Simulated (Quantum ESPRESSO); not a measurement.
# Phonons of Li₂O

Li₂O (space group Fm3̄m, No. 225), a = 4.491 Å. The plot shows phonons computed with LDA in Quantum ESPRESSO by linear response on a 4 × 4 × 4 mesh of wavevectors (a plane-wave cutoff of 1143 eV and 8 × 8 × 8 k-points), at the computed lattice constants. The density of states is smoothed a little.

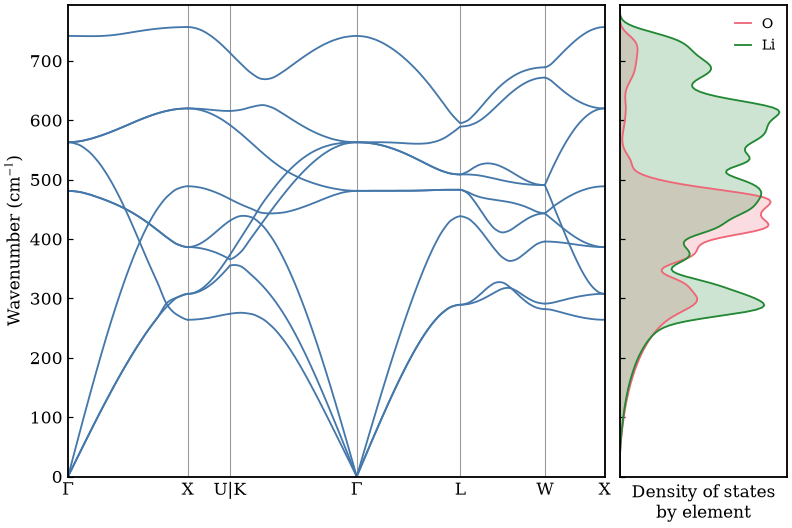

With three atoms in the primitive cell there are nine branches, three of them acoustic. The top of the dispersion is 757 cm⁻¹, reached at X. The density of states peaks near 466 cm⁻¹; half of all modes lie below 455 cm⁻¹. Along Γ–L, for example, the two lowest branches coincide: they are the transverse acoustic pair, which reaches 289 cm⁻¹ at L. The slopes of the acoustic branches next to Γ give speeds of sound towards X of 5.5 km/s for the two transverse waves and 10.3 km/s for the longitudinal one.

| point | frequencies (cm⁻¹) |
| --- | --- |
| Γ | 0.0 (3×), 481 (2×), 563 (3×), 742 |
| X | 264, 308 (2×), 386 (2×), 489, 620 (2×), 757 |
| U, K | 274, 355, 366, 373, 431, 467, 592, 616, 714 |
| L | 289 (2×), 438, 483 (2×), 509 (2×), 589, 595 |
| W | 282, 291, 396, 443 (2×), 491 (2×), 672, 689 |

Wall times in the study that this comes from, which may hold more runs than are used here (LDA, Li2O, 3 atoms, k-mesh 8×8×8, cutoff 84 Ry), on shared hosts:

| program | run | q-mesh | hardware | wall time |
| --- | --- | --- | --- | --- |
| Quantum ESPRESSO's pw.x | SCF | – | 4 MPI ranks of Arm Neoverse V1 | 3.5 s |
| Quantum ESPRESSO's ph.x | phonons by linear response | 4×4×4 | 4 MPI ranks of Arm Neoverse V1 | 22 min |
| Quantum ESPRESSO's matdyn.x | phonon dispersion | 4×4×4 | 1 thread of Arm Neoverse V1 | 0.51 s |

Each time is that of one step. Some steps read the files of earlier runs, which need not all be listed here.

[This study's Quantum ESPRESSO runs used version 7.5.]
